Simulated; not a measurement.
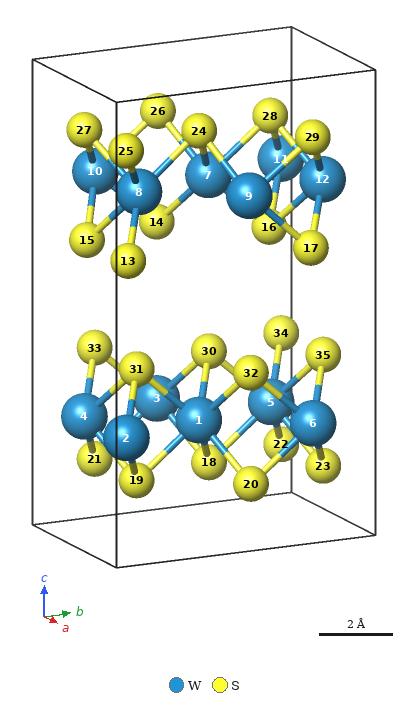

Figure 1. The structure as given in the input (ball-and-stick view of the cell of the calculation, seen slightly off an axis; atoms are numbered from 1 in the order of the input). Near neighbours in the crystal (not all of them lie inside the picture): W has 6 S at 2.38 to 2.45 Å; W has 5 S at 2.38 to 2.43 Å; S has 3 W at 2.38 to 2.45 Å.

Single-point calculation of W12S23 (part 1 of 2)

- system: W12S23 (defect cell, 35 atoms in the cell)
- method: DFT, r2SCAN, plane waves, PAW, no spin polarisation

The structure derives from a Materials Project entry. Figures and captions count atoms from 1; the log counts them from 0 in places.

Output:
```
Engine: dft, x86_64-unknown-linux-gnu
Pseudopotentials: kind: paw
Pseudopotential: W, paw, valence charge 14, recommended cutoff 500 eV (meta_gga), W.paw
Pseudopotential: S, paw, valence charge 6, recommended cutoff 500 eV (meta_gga), S.paw
Functional definition: r2SCAN
  parameter k0 = 0.174
  parameter k1 = 0.065
  parameter a1 = 4.9479
  exchange = r2scan_x(k0 = k0, k1 = k1, a1 = a1)
  correlation = r2scan_c
Crystal: 35 atoms, lattice volume = 687.332 Å³
Basis set: ecut = 600 eV, 22889 PW (Γ), exchange–correlation on 108×144×216 points (8 copies of the dense FFT grid, shifted against one another)
Bands: 188, of which v1, the nominal top of the filled ones, is band 153 counted from 1 (152 counted from 0)
Symmetry: 1 space group operations
Space group: P1 (ITA 1), of the structure as read, at distance tolerance 8.8e-5 Å
k-points: 4 of 8 (time reversal used)
Non-local potential: W, projectors of the file, l = 0: 3, l = 1: 2, l = 2: 2, l = 3: 1
Non-local potential: S, projectors of the file, l = 0: 2, l = 1: 2, l = 2: 2
PAW form: soft (Blöchl's): semilocal exchange-correlation on the pseudo side does not see the compensation charge
PAW frozen core: W, regenerated for the run's functional (the file was generated under x = pbe(κ = 0.804, μ = 0.2195149727645171), c = pbe(β = 0.06672455060314922))
PAW frozen core: S, regenerated for the run's functional (the file was generated under x = pbe(κ = 0.804, μ = 0.2195149727645171), c = pbe(β = 0.06672455060314922))
PAW one-centre angular grid: W, 590 points (default); XC on 160 Gauss nodes
PAW one-centre angular grid: S, 302 points (default); XC on 160 Gauss nodes
Initial density: superposition of atomic densities (neutral atoms: chi_scale 0, normalization atom), corrected by the library's trained network
Initial wavefunctions: pseudopotential atomic-orbital guess
Functional: x = r2scan, c = r2scan; τ floored in thin density (d = 2e-4 eV/Å³)
SCF iter   1: F=-145630.404485 eV  HF=-145629.879155 eV  |F-HF|=5.25e-1  |Δ(HF+E_count)|=         —  Δρ=8.20e-3  dr2=3.81e-1  dr2_τ=9.19e-1  ethr=1.77e-3  ⟨swp⟩=7.0  Hψ=3019  notcnv=0  defer=42
preconditioner: auto → Resta (q_TF=auto, 2.384 Å⁻¹)  ε∞=6.7  [insulator: Δε(μ)=1.270 eV  Ē_g=8.614 eV  σ=0.010 eV  W_gap=1.00  n_scr=162 (ndim 8)  ℏωp=20.5 eV  f_vac=0.068  D(μ)=0.00/eV (n_scr^D=0)  ε∞_Penn≈6.7]
SCF iter   2: F=-145630.634880 eV  HF=-145630.639424 eV  |F-HF|=4.54e-3  |Δ(HF+E_count)|=   7.60e-1  Δρ=4.74e-3  dr2=1.12e-1  dr2_τ=1.43e-2  ethr=1.25e-4  ⟨swp⟩=3.0  Hψ=1330  notcnv=0  defer=122
SCF iter   3: F=-145630.673387 eV  HF=-145630.662117 eV  |F-HF|=1.13e-2  |Δ(HF+E_count)|=   2.27e-2  Δρ=2.68e-3  dr2=2.82e-2  dr2_τ=2.88e-3  ethr=3.65e-5  ⟨swp⟩=2.0  Hψ=918  notcnv=0  defer=78
automatic band count: iteration 3 solves 177 bands in place of 188: the levels show a gap, and the empty bands left out lie too high to hold charge; the band table lists the bands solved (type scf.n_extra_bands for more)
SCF iter   4: F=-145630.664233 eV  HF=-145630.680289 eV  |F-HF|=1.61e-2  |Δ(HF+E_count)|=   1.82e-2  Δρ=1.40e-3  dr2=2.40e-2  dr2_τ=1.72e-3  ethr=9.22e-6  ⟨swp⟩=3.0  Hψ=1005  notcnv=0  defer=78
SCF iter   5: F=-145630.680699 eV  HF=-145630.680892 eV  |F-HF|=1.94e-4  |Δ(HF+E_count)|=   6.03e-4  Δρ=2.48e-4  dr2=9.54e-4  dr2_τ=8.41e-5  ethr=7.85e-6  ⟨swp⟩=2.0  Hψ=966  notcnv=0  defer=78
SCF iter   6: F=-145630.680897 eV  HF=-145630.681028 eV  |F-HF|=1.31e-4  |Δ(HF+E_count)|=   1.36e-4  Δρ=1.16e-4  dr2=3.20e-4  dr2_τ=1.29e-5  ethr=3.12e-7  ⟨swp⟩=2.0  Hψ=998  notcnv=0  defer=78
SCF iter   7: F=-145630.680853 eV  HF=-145630.681061 eV  |F-HF|=2.09e-4  |Δ(HF+E_count)|=   3.32e-5  Δρ=1.04e-4  dr2=2.71e-4  dr2_τ=1.99e-5  ethr=1.04e-7  ⟨swp⟩=2.0  Hψ=968  notcnv=0  defer=78
SCF iter   8: F=-145630.681030 eV  HF=-145630.681035 eV  |F-HF|=5.80e-6  |Δ(HF+E_count)|=   2.60e-5  Δρ=2.93e-5  dr2=1.56e-5  dr2_τ=8.44e-7  ethr=8.86e-8  ⟨swp⟩=2.0  Hψ=954  notcnv=0  defer=78
SCF iter   9: F=-145630.681045 eV  HF=-145630.681050 eV  |F-HF|=4.55e-6  |Δ(HF+E_count)|=   1.46e-5  Δρ=1.82e-5  dr2=6.85e-6  dr2_τ=5.63e-7  ethr=5.10e-9  ⟨swp⟩=2.5  Hψ=1047  notcnv=0  defer=78
SCF iter  10: F=-145630.681049 eV  HF=-145630.681050 eV  |F-HF|=8.46e-7  |Δ(HF+E_count)|=   2.72e-8  Δρ=9.36e-6  dr2=1.62e-6  dr2_τ=1.40e-7  ethr=2.24e-9  ⟨swp⟩=2.0  Hψ=948  notcnv=0  defer=78
SCF iter  11: F=-145630.681050 eV  HF=-145630.681050 eV  |F-HF|=1.07e-7  |Δ(HF+E_count)|=   1.35e-7  Δρ=3.36e-6  dr2=2.41e-7  dr2_τ=1.41e-8  ethr=5.31e-10  ⟨swp⟩=2.0  Hψ=938  notcnv=0  defer=78
SCF iter  12: F=-145630.681050 eV  HF=-145630.681050 eV  |F-HF|=1.02e-8  |Δ(HF+E_count)|=   2.45e-8  Δρ=1.41e-6  dr2=3.64e-8  dr2_τ=1.69e-9  ethr=3.27e-11  ⟨swp⟩=12.0  Hψ=3083  notcnv=0
SCF 1 converged in 12 iterations: F = -145630.681050 eV  dr2 = 3.64e-8
  greatest PAW one-centre occupation: 0.999 electrons in one spin orbital (limit 2), on the W atom at site 7 (counted from 0), in its partial waves of l = 0
```

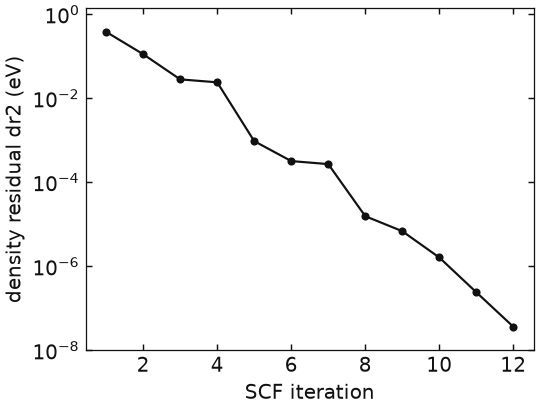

Figure 2. Convergence of the self-consistent field: density residual dr2 against the SCF iteration. The residual falls at every step.

```
SCF converged after 12 iterations
Free energy (F): -145630.681050 eV
Harris-Foulkes:  -145630.681050 eV  (|F-HF|=1.02e-8)
Internal energy: -145630.681050 eV  (E = F + TS)
E sigma→0 (E₀):  -145630.681050 eV
Fermi energy:    10.148714 eV
--- Per-component energies (eV) ---
  E_band       = -2956.830237
  E_kinetic    = 7877.530337
  E_local      = -24565.759830  (includes V_loc(G=0)·N_el)
  E_nonlocal   = 664.760936
  E_hartree    = 9908.396144
  E_xc         = -5101.012777
  E_vxc        = -5295.839990  (∫ρ·V_xc dr)
  E_paw        = -117136.347214  (= ΣΔE_a)
  E_vpaw       = -1717.424271  (= ΣTr[D̂ρ^β])
  E_aug_tail   = -0.000252  (compensation charges beyond the density's cutoff)
  E_vtau       = 263.122430  (kinetic-family band-sum trace: ∫τ·v_τ [+ j·A + Jᵃ·Aᵃ] dr)
  E_ewald      = -17268.668374
  E_core_change = -9.580021  (= ΣΔE_core)
  E_smearing   = -0.000000  (= −TS)
  E_closure    = 0.000000  (closes the sum)
  Σ components = -145630.681050   (vs F -145630.681050, Δ=0.00e0)
--- Forces (eV/Å), atoms counted from 1 ---
  atom   1  W      0.00003838     0.00006550    -0.00158497
  atom   2  W     -0.00003667     0.00003661    -0.00015586
  atom   3  W      0.00000399     0.00018758    -0.00008780
  atom   4  W      0.00004995    -0.00014055    -0.00011838
  atom   5  W      0.00008779     0.00023771    -0.00009120
  atom   6  W     -0.00001572     0.00047520    -0.00003203
  atom   7  W     -0.00315280    -0.00248089     0.00019812
  atom   8  W      0.00325283    -0.00164868     0.00057143
  atom   9  W     -0.00091408     0.00349258     0.00133478
  atom  10  W      0.00054836     0.00385761     0.00081946
  atom  11  W      0.00270490    -0.00373447     0.00086160
  atom  12  W      0.00008840    -0.00267352    -0.00038218
  atom  13  S     -0.00102188     0.00154084     0.00187600
  atom  14  S      0.00459047    -0.00123299    -0.00199595
  atom  15  S     -0.00016156     0.00035450     0.00019074
  atom  16  S     -0.00119569     0.00463871     0.00177065
  atom  17  S     -0.00085763     0.00002175     0.00270019
  atom  18  S      0.00014337    -0.00004008    -0.00195377
  atom  19  S      0.00006760    -0.00017994    -0.00189359
  atom  20  S      0.00003254    -0.00011876    -0.00220355
  atom  21  S      0.00004415    -0.00028159    -0.00200412
  atom  22  S     -0.00008639    -0.00005980    -0.00180161
  atom  23  S      0.00014990    -0.00017084    -0.00158357
  atom  24  S     -0.00039697     0.00102915     0.00857360
  atom  25  S     -0.00086091    -0.00087612     0.00058872
  atom  26  S     -0.00118885    -0.00368019    -0.00174489
  atom  27  S     -0.00086295    -0.00030047     0.00097583
  atom  28  S      0.00092624     0.00162166     0.00260397
  atom  29  S     -0.00200084     0.00019185     0.00109163
  atom  30  S     -0.00057989     0.00090886    -0.00139024
  atom  31  S      0.00001688    -0.00136412    -0.00129519
  atom  32  S      0.00089802     0.00073431    -0.00130266
  atom  33  S     -0.00006168    -0.00046265    -0.00117808
  atom  34  S     -0.00016434    -0.00000474    -0.00116926
  atom  35  S      0.00009184    -0.00014352    -0.00141012
  max |Σ_I F_I| component: 1.22e-3 eV/Å
--- Band table (eV) ---
  k-point 0: bands = ["-66.5382", "-66.4806", "-66.4729", "-66.4687", "-66.4671", "-66.4629", "-66.4582", "-66.4578", "-66.4570", "-66.4147", "-66.3999", "-66.3935", "-30.3149", "-30.2918", "-30.2854", "-30.2777", "-30.2774", "-30.2140", "-30.1982", "-30.1540", "-30.1306", "-30.1249", "-30.1174", "-30.1020", "-30.0989", "-30.0904", "-30.0781", "-30.0734", "-30.0709", "-30.0642", "-30.0632", "-30.0629", "-30.0561", "-30.0451", "-30.0448", "-30.0420", "-30.0382", "-30.0363", "-30.0305", "-30.0151",
      "-30.0112", "-30.0061", "-29.9941", "-29.9810", "-29.9710", "-29.9697", "-29.9007", "-29.8560", "-5.7150", "-5.5647", "-5.1047", "-4.9903", "-4.5997", "-4.4895", "-4.2377", "-4.0943", "-4.0183", "-3.9382", "-3.9137", "-3.9013", "-3.8903", "-3.8532", "-3.8196", "-3.7830", "-3.7358", "-3.6544", "-3.5889", "-3.5805", "-3.5404", "-3.5317", "-3.4925", "2.9500", "2.9818", "3.0186", "3.0656", "3.0994", "3.2234", "3.2989", "3.4837", "3.6268",
      "3.6892", "3.7947", "3.8067", "3.9019", "3.9755", "3.9777", "4.0402", "4.1858", "4.3246", "4.5565", "4.6640", "4.6758", "4.7799", "4.7853", "4.8167", "4.8743", "4.9327", "5.0046", "5.0326", "5.0857", "5.2905", "5.4906", "5.5104", "5.5760", "5.6395", "5.6887", "5.7311", "5.7532", "5.7826", "5.8469", "5.8838", "5.9829", "6.0601", "6.1431", "6.2333", "6.3297", "6.4553", "6.5595", "6.6752", "6.7074",
      "6.8092", "6.8235", "6.9002", "6.9277", "6.9475", "7.0117", "7.0277", "7.0471", "7.0678", "7.1744", "7.2222", "7.2368", "7.2993", "7.3324", "7.5410", "7.6138", "7.8164", "7.8767", "8.0481", "8.1402", "8.3542", "8.4862", "8.5226", "8.6165", "8.6446", "8.7053", "8.7214", "8.7448", "8.8479", "8.9073", "9.0204", "9.2616", "9.3667", "10.7648", "11.1330", "11.5454", "11.6136", "11.9139", "11.9917", "12.0430",
      "12.0757", "12.1296", "12.1686", "12.2017", "12.2286", "12.2895", "12.3352", "12.3571", "12.3923", "12.4329", "12.4886", "12.5258", "12.5851", "12.6631", "12.7281", "12.7764", "12.8224"]
```

Cost: the run behind this (35 atoms in its input) took 25 s of wall time on 8 threads of AMD EPYC 7R43 (Zen 3), with a peak memory of 4.1 GiB. The command was `dft run input.yaml --threads 8 --pin off --max-ram 20480MiB --backend cpu --events-out ev --progress --plain --runs-dir out`. The host was shared with other jobs. The program was a development build.
